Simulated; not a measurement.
# GeH8O2Si2: a spread of methods and bases

Aim: run GeH8O2Si2 under a spread of inputs, and see what each costs and gives.

Computed with an electronic-structure code, Gaussian basis. Level: the settings change from run to run.

## Step 1: The relaxed structure

The geometry comes from an earlier relaxation with PBE0-D4 in a triple-zeta def2 set; it is a stationary point, not always the lowest conformer.

SMILES `[SiH3][O][GeH2][O][SiH3]`, 13 atoms, charge 0, spin multiplicity 1.

Atoms are counted from 1 here; the program's logs count them from 0.

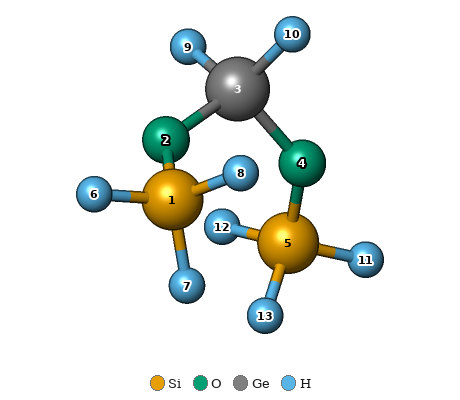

The structure; silicon amber, oxygen teal, germanium grey, hydrogen blue; atoms are numbered from 1 in the order of the file.

## Step 2: wPBEh/pcseg-2

This run has finite nuclei.

Contents of in.yaml:

```yaml
crystal:
  periodic: [false, false, false]
  atoms:
    - {symbol: Si, position_ang: [-1.949638, 0.693802, 1.082366]}
    - {symbol: O, position_ang: [-0.332880, 0.961460, 1.118607]}
    - {symbol: Ge, position_ang: [1.094336, -0.075057, 1.095813]}
    - {symbol: O, position_ang: [1.055610, -1.014600, -0.396697]}
    - {symbol: Si, position_ang: [1.042454, -0.638881, -1.992180]}
    - {symbol: H, position_ang: [-2.625337, 1.861646, 1.699864]}
    - {symbol: H, position_ang: [-2.423796, 0.532028, -0.317007]}
    - {symbol: H, position_ang: [-2.293441, -0.538234, 1.846216]}
    - {symbol: H, position_ang: [2.302390, 0.865788, 1.090747]}
    - {symbol: H, position_ang: [1.021687, -1.090981, 2.239161]}
    - {symbol: H, position_ang: [1.586213, -1.796770, -2.744085]}
    - {symbol: H, position_ang: [1.884963, 0.561582, -2.254199]}
    - {symbol: H, position_ang: [-0.341961, -0.356683, -2.453705]}
basis:
  gaussian: {orbitals: pcseg-2, nuclear_model: gaussian}
hamiltonian: {xc: {name: wPBEh}}
```

Command:

```sh
dft run in.yaml --threads 4 --pin off --events-out ev --progress --plain --max-ram 11315MiB
```

Standard output:

```text
Functional definition: wPBEh
  name "wPBEh"
  cite "Heyd, Scuseria & Ernzerhof, J. Chem. Phys. 118, 8207 (2003) doi:10.1063/1.1564060"
  cite "Krukau, Vydrov, Izmaylov & Scuseria, J. Chem. Phys. 125, 224106 (2006) doi:10.1063/1.2404663"
  cite "Heyd & Scuseria, J. Chem. Phys. 120, 7274 (2004) doi:10.1063/1.1668634"
  cite "Ernzerhof & Perdew, J. Chem. Phys. 109, 3313 (1998) doi:10.1063/1.476928"
  cite "Perdew, Burke & Ernzerhof, Phys. Rev. Lett. 77, 3865 (1996) doi:10.1103/PhysRevLett.77.3865"
  parent pbe
  parameter a = 0.25
  parameter omega = 0.11/bohr
  exchange = wpbe_x - a*pbe_x_sr(omega) + a*exact_x_sr(omega)
  correlation = pbe_c
1709 factors; their error is unknown
117 factors; integrals over basis functions are off by at most 6.1e-7 eV
mean field evaluation 1: about -76477.1587 eV, gradient 7.8e1 eV
mean field evaluation 2: about -76446.0002 eV, gradient 1.5e2 eV
mean field evaluation 4: about -76486.7181 eV, gradient 4.4e0 eV
mean field evaluation 8: about -76486.7450 eV, gradient 2.3e-2 eV
mean field evaluation 16: about -76487.0436 eV, gradient 3.9e-5 eV
mean field -76487.04363318 eV, -2810.8470087391 hartree, gradient 3.9e-5 eV, S^2 0.000000; 0 other end points of the search recorded, 0 dependent functions left out
reference -76487.04370971 eV, -2810.8470115516 hartree; 42, 42 occupied and 241, 241 virtual orbitals, 1709 factors
Total energy: -76487.04370971 eV, -2810.8470115516 hartree
```

It took 4.8 s on 4 threads of Arm Neoverse V2, shared host; peak memory 0.78 GiB.

## Step 3: r2SCAN50/6-31G*

This run has multiplicity 3, restricted open-shell orbitals, the search for lower states set to light.

in.yaml: that of step 2 with these lines changed.

```diff
@@ -17,3 +17,6 @@
 basis:
-  gaussian: {orbitals: pcseg-2, nuclear_model: gaussian}
-hamiltonian: {xc: {name: wPBEh}}
+  gaussian: {orbitals: "6-31G*"}
+magnetization: {spin_polarized: false, initial_magnetization: 2}
+hamiltonian: {xc: {name: r2SCAN50}}
+scf: {lower_state_search: light}
+output: {forces: true}
```

Launched as before.

Standard output, shortened:

```text
Functional definition: r2SCAN50
  name "r2SCAN50"
  cite "Bursch, Neugebauer, Ehlert & Grimme, J. Chem. Phys. 156, 134105 (2022) doi:10.1063/5.0086040"
  cite "Furness, Kaplan, Ning, Perdew & Sun, J. Phys. Chem. Lett. 11, 8208 (2020) doi:10.1021/acs.jpclett.0c02405"
  cite "Furness, Kaplan, Ning, Perdew & Sun, J. Phys. Chem. Lett. 11, 9248 (2020) doi:10.1021/acs.jpclett.0c03077"
  parent r2scan
[...]
1147 factors; integrals over basis functions are off by at most 1.1e-3 eV
[...]
mean field -76478.06778329 eV, -2810.5171523396 hartree, gradient 5.5e-6 eV, S^2 2.000000; 8 other end points of the search recorded, 0 dependent functions left out
[...]
reference -76478.06779417 eV, -2810.5171527395 hartree; 43, 41 occupied and 76, 78 virtual orbitals, 1147 factors
Total energy: -76478.06779417 eV, -2810.5171527395 hartree
[...]
Atom 3 at     1.055610    -1.014600    -0.396697 Å, force     0.116568    -0.013725     0.088724 eV/Å
Atom 4 at     1.042454    -0.638881    -1.992180 Å, force     0.035913     0.030904    -0.105546 eV/Å
Atom 5 at    -2.625337     1.861646     1.699864 Å, force     0.218636    -0.167154    -0.187069 eV/Å
Atom 6 at    -2.423796     0.532028    -0.317007 Å, force     0.340170    -0.016524    -0.026326 eV/Å
Atom 7 at    -2.293441    -0.538234     1.846216 Å, force     0.305803     0.073215    -0.217937 eV/Å
Atom 8 at     2.302390     0.865788     1.090747 Å, force    -0.053152    -0.227969     0.050436 eV/Å
Atom 9 at     1.021687    -1.090981     2.239161 Å, force     0.227160     0.175743    -0.027728 eV/Å
Atom 10 at     1.586213    -1.796770    -2.744085 Å, force    -0.087173     0.180223     0.103606 eV/Å
Atom 11 at     1.884963     0.561582    -2.254199 Å, force    -0.123529    -0.160493     0.005002 eV/Å
Atom 12 at    -0.341961    -0.356683    -2.453705 Å, force     0.176164    -0.014510     0.047957 eV/Å
Dipole moment:     0.256529     0.064593     0.102598 e Å
```

Wall time 26 s (4 threads of Arm Neoverse V2, shared host).

Largest force 5.148 eV/Å, dipole 1.36 D.

## Step 4: PBEsol/pcseg-2

Set apart from the defaults: unrestricted orbitals, a point charge of -1.00 e beside it, D3(BJ) with three-body dispersion, the search for lower states set to light.

in.yaml: that of step 3 with these lines changed.

```diff
@@ -17,5 +17,5 @@
 basis:
-  gaussian: {orbitals: "6-31G*"}
-magnetization: {spin_polarized: false, initial_magnetization: 2}
-hamiltonian: {xc: {name: r2SCAN50}}
+  gaussian: {orbitals: pcseg-2, point_charges: [{charge: -1.00, position_ang: [7.248, 0.921, -0.431]}]}
+magnetization: {spin_polarized: true, initial_magnetization: 0}
+hamiltonian: {xc: {name: PBEsol}, dispersion: d3bjatm}
 scf: {lower_state_search: light}
```

Same command.

Standard output:

```text
Functional definition: PBEsol
  name "PBEsol"
  cite "Perdew et al., Phys. Rev. Lett. 100, 136406 (2008) doi:10.1103/PhysRevLett.100.136406"
  cite "Perdew, Burke & Ernzerhof, Phys. Rev. Lett. 77, 3865 (1996) doi:10.1103/PhysRevLett.77.3865"
  parent pbesol
  exchange = pbesol_x
  correlation = pbesol_c
1612 factors; their error is unknown
mean field evaluation 1: about -76386.3669 eV, gradient 6.3e1 eV
mean field evaluation 2: about -76304.7899 eV, gradient 1.5e2 eV
mean field evaluation 4: about -76398.9395 eV, gradient 8.5e0 eV
mean field evaluation 8: about -76399.1720 eV, gradient 2.7e-1 eV
mean field evaluation 16: about -76399.1059 eV, gradient 2.7e-4 eV
mean field -76399.10586987 eV, -2807.6153555437 hartree, gradient 1.7e-5 eV, S^2 0.000000; 0 other end points of the search recorded, 0 dependent functions left out
the calculation of the forces begins
reference -76399.10594513 eV, -2807.6153583095 hartree; 42, 42 occupied and 241, 241 virtual orbitals, 1612 factors
Total energy: -76399.24710028 eV, -2807.6205456658 hartree
Atom 0 at    -1.949638     0.693802     1.082366 Å, force     0.308180    -0.032820    -0.037340 eV/Å
Atom 1 at    -0.332880     0.961460     1.118607 Å, force    -0.337770     0.309402     0.048693 eV/Å
Atom 2 at     1.094336    -0.075057     1.095813 Å, force     0.645729    -0.003164    -0.000458 eV/Å
Atom 3 at     1.055610    -1.014600    -0.396697 Å, force    -0.197820    -0.308164     0.125376 eV/Å
Atom 4 at     1.042454    -0.638881    -1.992180 Å, force     0.297018     0.166684     0.004941 eV/Å
Atom 5 at    -2.625337     1.861646     1.699864 Å, force    -0.142809     0.176520     0.099038 eV/Å
Atom 6 at    -2.423796     0.532028    -0.317007 Å, force    -0.130734    -0.025396    -0.205265 eV/Å
Atom 7 at    -2.293441    -0.538234     1.846216 Å, force    -0.116072    -0.186356     0.122519 eV/Å
Atom 8 at     2.302390     0.865788     1.090747 Å, force     0.026375     0.064999    -0.004182 eV/Å
Atom 9 at     1.021687    -1.090981     2.239161 Å, force    -0.101087    -0.127730     0.100137 eV/Å
Atom 10 at     1.586213    -1.796770    -2.744085 Å, force     0.020550    -0.186951    -0.114858 eV/Å
Atom 11 at     1.884963     0.561582    -2.254199 Å, force     0.047642     0.137311    -0.069040 eV/Å
Atom 12 at    -0.341961    -0.356683    -2.453705 Å, force    -0.280693     0.021117    -0.085924 eV/Å
Dipole moment:     0.393022     0.032071     0.131300 e Å
```

Run time: 7 s. Hardware: 4 threads of Arm Neoverse V2, shared host.

Largest force 0.646 eV/Å, dipole 2.00 D, ⟨S²⟩ 0.000.

## Step 5: SVWN5/6-31G*

Set apart from the defaults: a point charge of 2.00 e beside it.

in.yaml: that of step 4 with these lines changed.

```diff
@@ -17,6 +17,4 @@
 basis:
-  gaussian: {orbitals: pcseg-2, point_charges: [{charge: -1.00, position_ang: [7.248, 0.921, -0.431]}]}
-magnetization: {spin_polarized: true, initial_magnetization: 0}
-hamiltonian: {xc: {name: PBEsol}, dispersion: d3bjatm}
-scf: {lower_state_search: light}
+  gaussian: {orbitals: "6-31G*", point_charges: [{charge: 2.00, position_ang: [5.360, -0.691, -0.237]}]}
+hamiltonian: {xc: {name: SVWN5}}
 output: {forces: true}
```

The command is unchanged.

Standard output, shortened:

```text
Functional definition: SVWN5
  name "SVWN5"
  cite "Dirac, Proc. Camb. Phil. Soc. 26, 376 (1930) doi:10.1017/S0305004100016108"
  cite "Slater, Phys. Rev. 81, 385 (1951) doi:10.1103/PhysRev.81.385"
  cite "Vosko, Wilk & Nusair, Can. J. Phys. 58, 1200 (1980) doi:10.1139/p80-159"
[...]
1405 factors; their error is unknown
[...]
mean field -76312.48519606 eV, -2804.4321044950 hartree, gradient 1.3e-5 eV, S^2 0.000000; 0 other end points of the search recorded, 0 dependent functions left out
[...]
reference -76312.48524430 eV, -2804.4321062675 hartree; 42, 42 occupied and 77, 77 virtual orbitals, 1405 factors
Total energy: -76312.48524430 eV, -2804.4321062675 hartree
Atom 0 at    -1.949638     0.693802     1.082366 Å, force    -1.318388    -0.222801     0.121874 eV/Å
Atom 1 at    -0.332880     0.961460     1.118607 Å, force     2.137238     0.030437    -0.083265 eV/Å
[...]
Atom 3 at     1.055610    -1.014600    -0.396697 Å, force     0.983301    -0.452423     0.543633 eV/Å
Atom 4 at     1.042454    -0.638881    -1.992180 Å, force    -1.031567     0.101206    -0.552781 eV/Å
Atom 5 at    -2.625337     1.861646     1.699864 Å, force     0.027708     0.178103     0.075148 eV/Å
Atom 6 at    -2.423796     0.532028    -0.317007 Å, force     0.050706    -0.036517    -0.280556 eV/Å
Atom 7 at    -2.293441    -0.538234     1.846216 Å, force     0.050844    -0.213910     0.106706 eV/Å
Atom 8 at     2.302390     0.865788     1.090747 Å, force     0.612960     0.261774    -0.126162 eV/Å
Atom 9 at     1.021687    -1.090981     2.239161 Å, force     0.205298    -0.152860     0.094574 eV/Å
Atom 10 at     1.586213    -1.796770    -2.744085 Å, force     0.317673    -0.216637    -0.070951 eV/Å
Atom 11 at     1.884963     0.561582    -2.254199 Å, force     0.478044     0.302469     0.029038 eV/Å
Atom 12 at    -0.341961    -0.356683    -2.453705 Å, force    -0.053100     0.073209    -0.097062 eV/Å
Dipole moment:    -0.658673     0.052188     0.142474 e Å
```

Run time: 1.1 s. Hardware: 4 threads of Arm Neoverse V2, shared host.

Largest force 2.164 eV/Å, dipole 3.25 D.

## Step 6: SVWN5/def2-SVP

Set apart from the defaults: relativity set to none.

in.yaml: that of step 5 with these lines changed.

```diff
@@ -17,4 +17,4 @@
 basis:
-  gaussian: {orbitals: "6-31G*", point_charges: [{charge: 2.00, position_ang: [5.360, -0.691, -0.237]}]}
-hamiltonian: {xc: {name: SVWN5}}
+  gaussian: {orbitals: def2-SVP}
+hamiltonian: {xc: {name: SVWN5}, pseudopotentials: {relativity: none}}
 output: {forces: true}
```

Same command.

Standard output, shortened:

```text
Functional definition: SVWN5
  name "SVWN5"
  cite "Dirac, Proc. Camb. Phil. Soc. 26, 376 (1930) doi:10.1017/S0305004100016108"
  cite "Slater, Phys. Rev. 81, 385 (1951) doi:10.1103/PhysRev.81.385"
  cite "Vosko, Wilk & Nusair, Can. J. Phys. 58, 1200 (1980) doi:10.1139/p80-159"
[...]
1493 factors; their error is unknown
[...]
mean field -76305.57363485 eV, -2804.1781093053 hartree, gradient 3.2e-5 eV, S^2 0.000000; 0 other end points of the search recorded, 0 dependent functions left out
[...]
reference -76305.57367920 eV, -2804.1781109353 hartree; 42, 42 occupied and 94, 94 virtual orbitals, 1493 factors
Total energy: -76305.57367920 eV, -2804.1781109353 hartree
Atom 0 at    -1.949638     0.693802     1.082366 Å, force    -0.358699    -0.086644    -0.017670 eV/Å
Atom 1 at    -0.332880     0.961460     1.118607 Å, force     0.850163     0.116286     0.007652 eV/Å
[...]
Atom 3 at     1.055610    -1.014600    -0.396697 Å, force    -0.002879    -0.172315     0.840402 eV/Å
Atom 4 at     1.042454    -0.638881    -1.992180 Å, force    -0.010863     0.110923    -0.352042 eV/Å
Atom 5 at    -2.625337     1.861646     1.699864 Å, force    -0.172219     0.272644     0.142552 eV/Å
Atom 6 at    -2.423796     0.532028    -0.317007 Å, force    -0.136879    -0.039235    -0.359197 eV/Å
Atom 7 at    -2.293441    -0.538234     1.846216 Å, force    -0.104486    -0.303651     0.195191 eV/Å
Atom 8 at     2.302390     0.865788     1.090747 Å, force     0.091361     0.112858    -0.034614 eV/Å
Atom 9 at     1.021687    -1.090981     2.239161 Å, force    -0.042410    -0.116087     0.083725 eV/Å
Atom 10 at     1.586213    -1.796770    -2.744085 Å, force     0.125481    -0.269222    -0.189921 eV/Å
Atom 11 at     1.884963     0.561582    -2.254199 Å, force     0.214552     0.296640    -0.084291 eV/Å
Atom 12 at    -0.341961    -0.356683    -2.453705 Å, force    -0.355378     0.071350    -0.133720 eV/Å
Dipole moment:     0.132680    -0.008720     0.133212 e Å
```

Run time: 1.1 s. Hardware: 4 threads of Arm Neoverse V2, shared host.

Largest force 0.858 eV/Å, dipole 0.90 D.

[end of part 1 of 2]
